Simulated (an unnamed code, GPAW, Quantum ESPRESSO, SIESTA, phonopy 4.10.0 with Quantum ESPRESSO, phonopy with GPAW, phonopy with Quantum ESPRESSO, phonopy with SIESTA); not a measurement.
**CO2 (I-42d): frozen phonons in the unit cell**

Is this structure of CO2 (I-42d) stable at the zone centre, and do the programs agree?

Main program and level: Quantum ESPRESSO 7.5; DFT LDA, scalar-relativistic, plane waves, JTH PAW pseudopotentials (first level).

## 1. Starting point

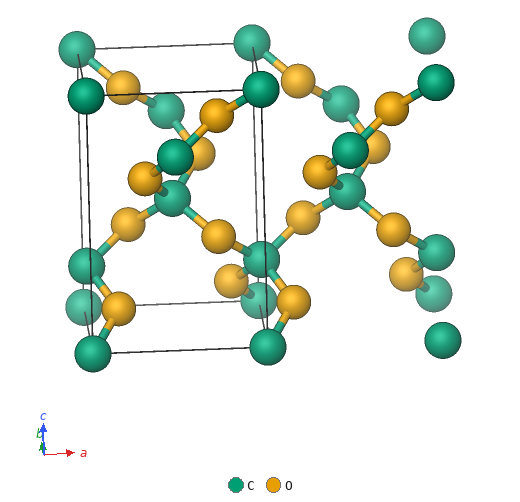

The starting structure, seen slightly off an axis (carbon teal, oxygen orange). 2×1×1 cells are drawn. This picture shows the conventional cell, with its axes. Bonds to atoms that aren't drawn are left out. Some periodic images of atoms are drawn too.

Coordinates:

```cif
data_structure
_symmetry_space_group_name_H-M 'I-42d'
_symmetry_Int_Tables_number 122
_cell_length_a 3.9495
_cell_length_b 3.9495
_cell_length_c 6.0281
_cell_angle_alpha 90.000
_cell_angle_beta 90.000
_cell_angle_gamma 90.000
_cell_volume 94.03
loop_
_atom_site_label
_atom_site_type_symbol
_atom_site_symmetry_multiplicity
_atom_site_Wyckoff_symbol
_atom_site_fract_x
_atom_site_fract_y
_atom_site_fract_z
_atom_site_occupancy
C1 C 4 a 0.00000 0.50000 0.25000 1
O1 O 8 d 0.75000 0.33480 0.37500 1
```

## 2. A first look

A cheap run with smearing and empty bands tells whether the crystal has a gap, which sets the smearing width and the k meshes later on.

This step: DFT LDA, scalar-relativistic, plane waves, PAW; PAW set soft_1 (unnamed code).

The input, input.yaml:

```yaml
crystal:
  lattice:
    - [-1.974727, 1.974727, 3.014058]
    - [1.974727, -1.974727, 3.014058]
    - [1.974727, 1.974727, -3.014058]
  atoms:
    - { symbol: C, position: [0.75, 0.25, 0.5] }
    - { symbol: C, position: [0.0, 0.0, 0.0] }
    - { symbol: O, position: [0.709798, 0.125, 0.084798] }
    - { symbol: O, position: [0.040202, 0.625, 0.915202] }
    - { symbol: O, position: [0.375, 0.290202, 0.415202] }
    - { symbol: O, position: [0.875, 0.959798, 0.584798] }
kpoints:
  mp_grid: { grid: [6, 6, 6] }
hamiltonian:
  xc: lda
  pseudopotentials: { kind: paw, paw: { folder: soft_1 }, xc_functional: pbe }
scf:
  occupations: { method: gaussian, width: 0.1 }
output:
  forces: true
  stress: true
  eigenvalues: true
```

Started as:

```bash
$ dft run input.yaml --threads 4 --pin off --max-ram 9216MiB --backend cpu --events-out ev --progress --plain --runs-dir out
```

Numbers of over 12 decimals in the logs are rounded to 6 here.

What it wrote:

```text
Engine: dft, aarch64-unknown-linux-gnu
Pseudopotentials: kind: paw
Pseudopotential: C, paw, valence charge 4, recommended cutoff 420 eV (normal), soft_1/C.paw
Pseudopotential: O, paw, valence charge 6, recommended cutoff 420 eV (normal), soft_1/O.paw
Functional definition: SPW92
  exchange = slater_x
  correlation = pw_c
Crystal: 6 atoms, lattice volume = 47.014 Å³
Basis set: ecut = 420 eV, 919 PW (Γ)
Bands: 22, of which v1, the nominal top of the filled ones, is band 16 counted from 1 (15 counted from 0)
Symmetry: 8 space group operations
Space group: I-42d (ITA 122), of the structure as read, at distance tolerance 3.6e-5 Å
k-points: 30 of 216 (time reversal used)
Non-local potential: C, projectors of the file, l = 0: 2, l = 1: 2, l = 2: 1
Non-local potential: O, projectors of the file, l = 0: 2, l = 1: 2, l = 2: 1
PAW form: soft (Blöchl's): semilocal exchange-correlation on the pseudo side does not see the compensation charge
[...]
atom   1  C     -0.00000000     0.00000000    -0.00000000
  atom   2  C     -0.00000000     0.00000000    -0.00000000
  atom   3  O      0.00000000     0.54724800     0.00000000
  atom   4  O     -0.00000000    -0.54724800    -0.00000000
  atom   5  O     -0.54724800     0.00000000    -0.00000000
  atom   6  O      0.54724800    -0.00000000    -0.00000000
  max |Σ_I F_I| component: 8.67e-17 eV/Å
--- Stress (GPa, compression-positive) ---
      -13.807617       0.000000       0.000000
        0.000000     -13.807617      -0.000000
        0.000000      -0.000000     -14.515436
  P = ⅓ Tr σ = -14.0436 GPa (-140.436 kbar)
--- Band table (eV; the first three rows and the last of 30) ---
  k-point 0: bands = [... 12 lower, 3.4517, 3.7535, 3.7535, 4.1657, 12.1058, 13.6913, 13.6913, 13.6978, ... 1 higher]
  k-point 1: bands = [... 12 lower, 3.5496, 3.5771, 3.6829, 3.9784, 12.3442, 13.6807, 14.0199, 14.2202, ... 1 higher]
  k-point 2: bands = [... 12 lower, 3.5308, 3.5389, 4.1023, 4.1267, 12.7600, 13.6152, 14.4093, 14.7896, ... 1 higher]
  k-point 29: bands = [... 12 lower, 1.7992, 1.7992, 4.6424, 4.6424, 13.3139, 13.3139, 15.1620, 15.1620, ... 1 higher]
[key lines of the parts left out:]
SCF converged after 7 iterations
Free energy (F): -2703.012790 eV
Fermi energy:    8.374922 eV
```

Elapsed: 0.81 s, on 4 threads of Arm Neoverse V2, shared host; peak memory 0.31 GiB; 2.8 s of CPU time.

Numbers from this step:

| Item | Value |
| --- | --- |
| pressure | -14.04 GPa |
| gap on the k-mesh | 7.463 eV |
| volume per atom | 7.836 Å³ |

A gap of 7.5 eV opens on this mesh, so the crystal is taken as an insulator; the start stands at -14 GPa.

## 3. The level's own cell, Quantum ESPRESSO LDA

A level has its own equilibrium cell, which is sought here; levels that aren't relaxed below take the first one's cell. Plane waves with JTH PAW potentials: the basis doesn't move with the atoms and converges with the cutoff.

This step: DFT LDA, scalar-relativistic, plane waves, JTH PAW pseudopotentials (Quantum ESPRESSO 7.5).

The input, relax.py:

```python
import os
import numpy as np
from ase.io import read, write
from ase.calculators.espresso import Espresso, EspressoProfile
from ase.constraints import FixSymmetry
from ase.optimize import BFGS
from ase.filters import FrechetCellFilter

def calculator(label):
    return Espresso(profile=EspressoProfile(command='mpirun -n 4 pw.x -nk 4', pseudo_dir=os.path.abspath('pseudo')), directory=label,
                    pseudopotentials={'C': 'C.upf', 'O': 'O.upf'}, kpts=(8, 8, 8),
                    input_data=dict(ecutwfc=68.0, ecutrho=340.0, occupations='smearing', smearing='gaussian', degauss=0.002, conv_thr=1e-10,
                                    mixing_beta=0.7, electron_maxstep=200, tprnfor=True, tstress=True, disk_io='none'))

atoms = read('POSCAR')
atoms.set_constraint(FixSymmetry(atoms, symprec=1e-3))
atoms.calc = calculator('relax')
opt = BFGS(FrechetCellFilter(atoms), trajectory='relax.traj')
if not opt.run(fmax=0.002, steps=80):
    raise RuntimeError('relaxation not converged')
print('cell', atoms.cell.cellpar().round(4), 'volume per atom', round(atoms.get_volume() / len(atoms), 4))
```

The input, POSCAR:

```
C  O 
 1.0000000000000000
    -1.9747269999999999    1.9747269999999999    3.0140579999999999
     1.9747269999999999   -1.9747269999999999    3.0140579999999999
     1.9747269999999999    1.9747269999999999   -3.0140579999999999
 C   O  
   2   4
Direct
  0.7500000000000001  0.2500000000000001  0.5000000000000001
  0.0000000000000000 -0.0000000000000000  0.0000000000000000
  0.7097980000000000  0.1249999999999999  0.0847979999999999
  0.0402019999999999  0.6250000000000001  0.9152020000000001
  0.3750000000000000  0.2902020000000000  0.4152020000000000
  0.8749999999999998  0.9597980000000003  0.5847980000000002
```

Started as:

```bash
$ python relax.py
```

What it wrote:

```text
[banners, grids, parts of the stress and lines that vanish by symmetry left out]
[clock times left out]
Step          Energy          fmax
BFGS:    0    -2700.018900        0.740119
BFGS:    1    -2700.054414        0.631602
BFGS:    2    -2700.091077        0.351502
BFGS:    3    -2700.096876        0.312854
[...]
BFGS:   11    -2700.139679        0.004537
BFGS:   12    -2700.139656        0.000808
cell [  4.0181   4.0181   4.0181 122.4532 122.4532  85.8009] volume per atom 7.3403
```

Step by step:

```csv
step,energy less that of the first step (eV),largest force (eV/Å),volume (Å³)
1,0.0000,0.5993,47.01
2,-0.0355,0.3387,46.77
3,-0.0722,0.2406,46.12
4,-0.0780,0.2621,45.96
5,-0.1182,0.1745,44.21
6,-0.1203,0.0429,44.07
7,-0.1205,0.0021,44.10
8,-0.1205,0.0003,44.11
9,-0.1207,0.0108,44.12
10,-0.1208,0.0156,44.12
11,-0.1208,0.0134,44.09
12,-0.1208,0.0043,44.05
13,-0.1208,0.0008,44.04
```

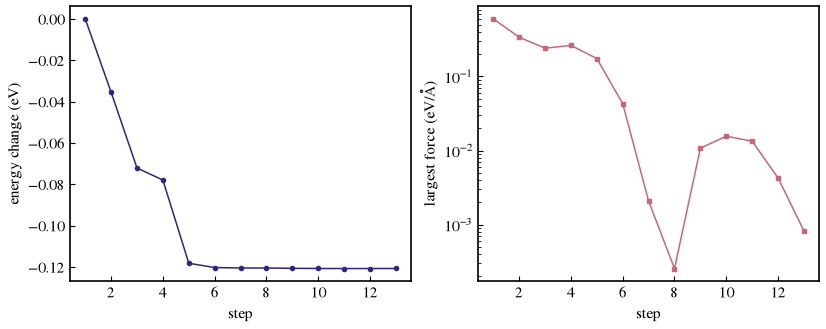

Energy and largest force along the relaxation.

```csv
"conventional cell, symmetrised",before,after,change
a (Å),3.949,3.868,-2.1 %
b (Å),3.949,3.868,-2.1 %
c (Å),6.028,5.887,-2.3 %
volume (Å³/atom),7.84,7.34,-6.3 %
```

The atoms that moved most (Å, as changes of fractional coordinates times the final cell):

```csv
atom,dx,dy,dz,length
O6,-0.013,0.000,0.000,0.013
O5,0.013,0.000,0.000,0.013
O4,0.000,0.013,0.000,0.013
O3,0.000,-0.013,0.000,0.013
```

The relaxed structure:

```
C O
1.0
    -1.93410    1.93410    2.94340
     1.93410   -1.93410    2.94340
     1.93410    1.93410   -2.94340
C O
2 4
Cartesian
  0.0000 1.9341 1.4717
  0.0000 0.0000 0.0000
  -0.9670 1.2816 2.2076
  2.9011 0.6525 -0.7359
  0.6525 0.9670 0.7359
  1.2816 0.9670 3.6793
```

Worked out from the results:

| Item | Value |
| --- | --- |
| volume per atom | 7.340 Å³ |

The cutoff is raised for this step, since the stress converges more slowly than the forces and a low one would shrink the cell.

## 4. Forces on displaced atoms, Quantum ESPRESSO LDA (own cell)

At the zone centre all cells move alike, so single atoms of the unit cell are moved, by 0.02 Å along the few directions that symmetry leaves unlike.

The input, forces.py:

```python
import os
import numpy as np
from ase.io import read, write
from ase.calculators.espresso import Espresso, EspressoProfile
from glob import glob

def calculator(label):
    return Espresso(profile=EspressoProfile(command='mpirun -n 4 pw.x -nk 4', pseudo_dir=os.path.abspath('pseudo')), directory=label,
                    pseudopotentials={'C': 'C.upf', 'O': 'O.upf'}, kpts=(8, 8, 8),
                    input_data=dict(ecutwfc=50.0, ecutrho=250.0, occupations='smearing', smearing='gaussian', degauss=0.002, conv_thr=1e-10,
                                    mixing_beta=0.7, electron_maxstep=200, tprnfor=True, tstress=False, disk_io='none'))

forces = []
for name in sorted(glob('POSCAR-*')):
    atoms = read(name, format='vasp')
    atoms.calc = calculator(name.replace('POSCAR', 'disp'))
    forces.append(atoms.get_forces())
    print(name, 'energy', round(atoms.get_potential_energy(), 6), 'eV  largest force', round(float(abs(forces[-1]).max()), 5), 'eV/A', flush=True)
np.save('forces.npy', np.array(forces))
```

The input, POSCAR:

```
C  O 
 1.0000000000000000
    -1.9340953999999999    1.9340953999999990    2.9434027999999994
     1.9340953999999999   -1.9340953999999997    2.9434027999999999
     1.9340953999999999    1.9340953999999997   -2.9434027999999999
 C   O  
   2   4
Direct
  0.7500000000000000  0.2500000000000000  0.5000000000000001
  0.0000000000000000  0.0000000000000000  0.0000000000000000
  0.7063230000000000  0.1250000000000000  0.0813230000000000
  0.0436770000000001  0.6249999999999999  0.9186769999999999
  0.3749999999999999  0.2936770000000001  0.4186770000000000
  0.8750000000000000  0.9563230000000000  0.5813229999999999
```

The input, displace.py:

```python
import phonopy
from phonopy.interface.calculator import read_crystal_structure, write_supercells_with_displacements

cell, info = read_crystal_structure('POSCAR', interface_mode='vasp')
ph = phonopy.Phonopy(cell, supercell_matrix=[1, 1, 1], primitive_matrix='P')
ph.generate_displacements(distance=0.02)
write_supercells_with_displacements('vasp', ph.supercell, ph.supercells_with_displacements)
ph.save('phonopy_disp.yaml')
print(len(ph.supercells_with_displacements), 'displaced supercells of', len(ph.supercell), 'atoms')
```

Started as:

```bash
$ python displace.py
$ python forces.py
```

What it wrote:

```text
POSCAR-001 energy -2700.027231 eV  largest force 0.5543 eV/A
POSCAR-002 energy -2700.026884 eV  largest force 0.57802 eV/A
POSCAR-003 energy -2700.026485 eV  largest force 0.58199 eV/A
POSCAR-004 energy -2700.027029 eV  largest force 0.54518 eV/A
POSCAR-005 energy -2700.031424 eV  largest force 0.27275 eV/A
POSCAR-006 energy -2700.031284 eV  largest force 0.28769 eV/A
```

The largest force components lie between 0.27 and 0.58 eV/Å. The forces are taken at 50 Ry, well under the cutoff of the relaxation, so they carry a larger basis error.

## 5. Force constants by phonopy, Quantum ESPRESSO LDA (own cell)

Forces over shifts give the constants, symmetry fills in the rest, and the drift of the forces is removed so that the acoustic modes vanish at Γ.

The input, phonons.py:

```python
import numpy as np
import phonopy

ph = phonopy.load('phonopy_disp.yaml', produce_fc=False, is_nac=False)
f = np.load('forces.npy')
ph.forces = f - f.mean(axis=1, keepdims=True)
ph.produce_force_constants()
ph.symmetrize_force_constants()
ph.run_qpoints([[0, 0, 0]])
print('THz', np.round(ph.qpoints.frequencies[0], 3))
ph.set_irreps([0, 0, 0], degeneracy_tolerance=0.05)
ph.show_irreps()
```

Started as:

```bash
$ python phonons.py
```

What it wrote:

```text
THz [-0.    -0.     0.    10.635 10.635 16.424 19.731 21.192 23.894 25.947
 25.947 28.011 28.011 28.456 32.458 32.458 33.348 33.538]

-------------------------------
  Irreducible representations
-------------------------------
q-point: [0. 0. 0.]
Point group: -42m
Point group at q-point: -42m

Original rotation matrices:

     1         2         3         4         5         6
 --------  --------  --------  --------  --------  --------
  1  0  0   0 -1  0   0  1 -1  -1  0  1  -1  0  0   0  1  0
  0  1  0   0 -1  1   1  0 -1  -1  0  0  -1  0  1   1  0  0
  0  0  1   1 -1  0   0  0 -1  -1  1  0  -1  1  0   0  0  1

     7         8
 --------  --------
  0 -1  1   1  0 -1
  0 -1  0   0  1 -1
  1 -1  0   0  0 -1

Transformation matrix:

-0.500  0.500  0.500
 0.500 -0.500  0.500
 0.500  0.500 -0.500

Rotation matrices after transformation matrix:

     E        S4        C2z       S4        C2'       sgd
 --------  --------  --------  --------  --------  --------
  1  0  0   0  1  0  -1  0  0   0 -1  0   1  0  0   0  1  0
  0  1  0  -1  0  0   0 -1  0   1  0  0   0 -1  0   1  0  0
  0  0  1   0  0 -1   0  0  1   0  0 -1   0  0 -1   0  0  1

    C2'       sgd
 --------  --------
 -1  0  0   0 -1  0
  0  1  0  -1  0  0
  0  0 -1   0  0  1

Character table:

  1 (  -0.000): Not found. Try adjusting tolerance value in IRREPS.
    ( 3,   0.0) ( 1, 180.0) ( 1, 180.0) ( 1, 180.0) ( 1, 180.0) ( 1,   0.0)
    ( 1, 180.0) ( 1,   0.0)

  4 (  10.635): E
    ( 2,   0.0) ( 0,   0.0) ( 2, 180.0) ( 0,   0.0) ( 0,   0.0) ( 0,   0.0)
    ( 0,   0.0) ( 0,   0.0)

  6 (  16.424): A2
    ( 1,   0.0) ( 1,   0.0) ( 1,   0.0) ( 1,   0.0) ( 1, 180.0) ( 1, 180.0)
    ( 1, 180.0) ( 1, 180.0)

  7 (  19.731): A1
    ( 1,   0.0) ( 1,   0.0) ( 1,   0.0) ( 1,   0.0) ( 1,   0.0) ( 1,   0.0)
    ( 1,   0.0) ( 1,   0.0)

  8 (  21.192): B2
    ( 1,   0.0) ( 1, 180.0) ( 1,   0.0) ( 1, 180.0) ( 1, 180.0) ( 1,   0.0)
    ( 1, 180.0) ( 1,   0.0)

  9 (  23.894): B1
    ( 1,   0.0) ( 1, 180.0) ( 1,   0.0) ( 1, 180.0) ( 1,   0.0) ( 1, 180.0)
    ( 1,   0.0) ( 1, 180.0)

 10 (  25.947): E
    ( 2,   0.0) ( 0,   0.0) ( 2, 180.0) ( 0,   0.0) ( 0,   0.0) ( 0,   0.0)
    ( 0,   0.0) ( 0,   0.0)

 12 (  28.011): E
    ( 2,   0.0) ( 0,   0.0) ( 2, 180.0) ( 0,   0.0) ( 0,   0.0) ( 0,   0.0)
    ( 0,   0.0) ( 0,   0.0)

 14 (  28.456): B2
    ( 1,   0.0) ( 1, 180.0) ( 1,   0.0) ( 1, 180.0) ( 1, 180.0) ( 1,   0.0)
    ( 1, 180.0) ( 1,   0.0)

 15 (  32.458): E
    ( 2,   0.0) ( 0,   0.0) ( 2, 180.0) ( 0,   0.0) ( 0,   0.0) ( 0,   0.0)
    ( 0,   0.0) ( 0,   0.0)

 17 (  33.348): A2
    ( 1,   0.0) ( 1,   0.0) ( 1,   0.0) ( 1,   0.0) ( 1, 180.0) ( 1, 180.0)
    ( 1, 180.0) ( 1, 180.0)

 18 (  33.538): B1
    ( 1,   0.0) ( 1, 180.0) ( 1,   0.0) ( 1, 180.0) ( 1,   0.0) ( 1, 180.0)
    ( 1,   0.0) ( 1, 180.0)
```

Numbers from this step:

| Item | Value |
| --- | --- |
| highest optical zone-centre mode (no LO-TO term) | 1119 cm⁻¹ |
| lowest optical zone-centre mode | 354.8 cm⁻¹ |

No LO-TO term; unit eigenvectors of the mass-weighted matrix. The modes at Γ (shares of kinetic energy by element, %):

```csv
mode,frequency (cm⁻¹),C %,O %
1,0.0,27,73
2,0.0,27,73
3,0.0,27,73
4,354.8,2,98
5,354.8,2,98
6,547.9,0,100
7,658.2,0,100
8,706.9,38,62
9,797.0,0,100
10,865.5,48,52
11,865.5,48,52
12,934.3,39,61
13,934.3,39,61
14,949.2,34,66
15,1082.7,84,16
16,1082.7,84,16
17,1112.4,0,100
18,1118.7,100,0
```

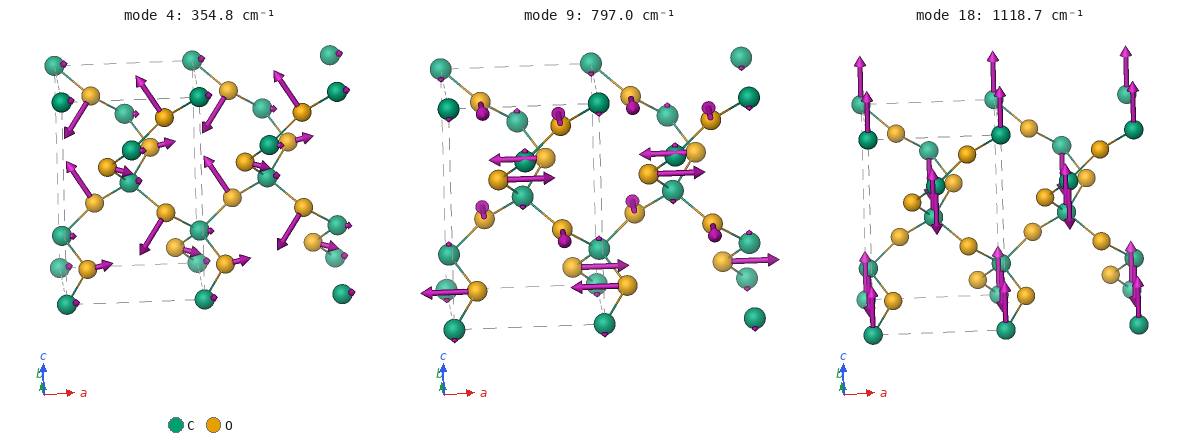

Displacement patterns of modes 4, 9 and 18 at Γ; arrows are exaggerated. Bonds to atoms that aren't drawn are left out. 2×1×1 conventional cells are drawn. Some periodic images of atoms are drawn too.

The lowest optical mode at Γ lies at 355 cm⁻¹.

## 6. The level's own cell, GPAW LDA

A level has its own equilibrium cell, which is sought here; levels that aren't relaxed below take the first one's cell. Plane waves don't move with the atoms and converge with the cutoff; the PAW setups add fixed atomic parts.

This step: DFT LDA, scalar-relativistic, plane waves, GPAW PAW setups (GPAW 26.7.0).

The input, relax.py:

```python
import os
import numpy as np
from ase.io import read, write
from gpaw import GPAW, PW, FermiDirac
from ase.constraints import FixSymmetry
from ase.optimize import BFGS
from ase.filters import FrechetCellFilter

def calculator(label):
    return GPAW(mode=PW(850), xc='LDA', kpts={'size': (8, 8, 8), 'gamma': True}, occupations=FermiDirac(0.01),
                convergence={'forces': 1e-4, 'density': 1e-7}, maxiter=200, txt=label + '.txt')

atoms = read('POSCAR')
atoms.set_constraint(FixSymmetry(atoms, symprec=1e-3))
atoms.calc = calculator('relax')
opt = BFGS(FrechetCellFilter(atoms), trajectory='relax.traj')
if not opt.run(fmax=0.002, steps=80):
    raise RuntimeError('relaxation not converged')
print('cell', atoms.cell.cellpar().round(4), 'volume per atom', round(atoms.get_volume() / len(atoms), 4))
```

POSCAR is that of step 4.

Started as:

```bash
$ mpirun -n 4 gpaw python relax.py
```

What it wrote:

```text
[clock times left out]
Step          Energy          fmax
BFGS:    0      -50.299571        0.156032
BFGS:    1      -50.300972        0.088004
BFGS:    2      -50.301732        0.020353
BFGS:    3      -50.301750        0.019218
BFGS:    4      -50.301968        0.003692
BFGS:    5      -50.301971        0.002880
[...]
BFGS:    9      -50.301958        0.004975
BFGS:   10      -50.301952        0.003095
BFGS:   11      -50.301947        0.000800
cell [  4.0233   4.0233   4.0233 122.5066 122.5066  85.7106] volume per atom 7.3615
cell [  4.0233   4.0233   4.0233 122.5066 122.5066  85.7106] volume per atom 7.3615
cell [  4.0233   4.0233   4.0233 122.5066 122.5066  85.7106] volume per atom 7.3615
cell [  4.0233   4.0233   4.0233 122.5066 122.5066  85.7106] volume per atom 7.3615
```

Relaxation path:

```csv
step,energy less that of the first step (eV),largest force (eV/Å),volume (Å³)
1,0.0000,0.1560,44.04
2,-0.0014,0.0880,44.07
3,-0.0022,0.0040,44.11
4,-0.0022,0.0046,44.11
5,-0.0024,0.0022,44.18
6,-0.0024,0.0001,44.19
7,-0.0024,0.0012,44.19
8,-0.0024,0.0028,44.18
9,-0.0024,0.0045,44.18
10,-0.0024,0.0050,44.18
11,-0.0024,0.0031,44.17
12,-0.0024,0.0008,44.17
```

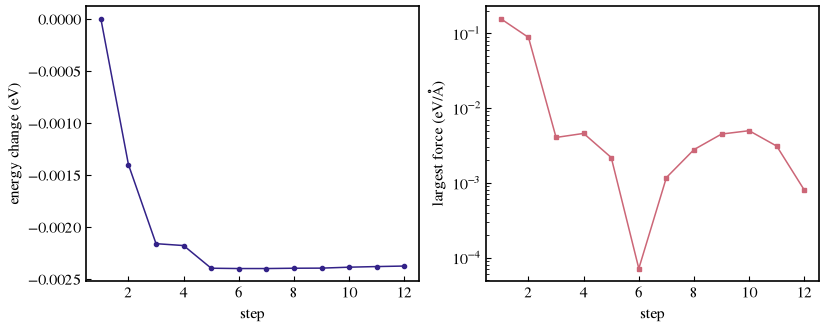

Energy and largest force along the relaxation.

```csv
"conventional cell, symmetrised",before,after,change
a (Å),3.868,3.870,+0.0 %
b (Å),3.868,3.870,+0.0 %
c (Å),5.887,5.899,+0.2 %
volume (Å³/atom),7.34,7.36,+0.3 %
```

Final coordinates:

```
C O
1.0
    -1.93494    1.93494    2.94934
     1.93494   -1.93494    2.94934
     1.93494    1.93494   -2.94934
C O
2 4
Direct
  0.75000 0.25000 0.50000
  0.00000 0.00000 0.00000
  0.70514 0.12500 0.08014
  0.04486 0.62500 0.91986
  0.37500 0.29486 0.41986
  0.87500 0.95514 0.58014
```

Worked out from the results:

* volume per atom: 7.362 Å³

Its volume is 0.3 % above that of the first level. The cutoff is raised for this step, since the stress converges more slowly than the forces and a low one would shrink the cell.

(Continued in part 2 of 2.)

[Host names and launcher messages were left out of these logs when they were recorded.]

[Logs are printed without paths, hosts, clocks, repeated set-up lines and the standing remarks that a program may print on its own settings, such as how far it seeks lower states.]

[Hosts, paths, dates, database ids (printed as entryN), source tags and the programs' standing remarks are cut or masked in the printed files.]
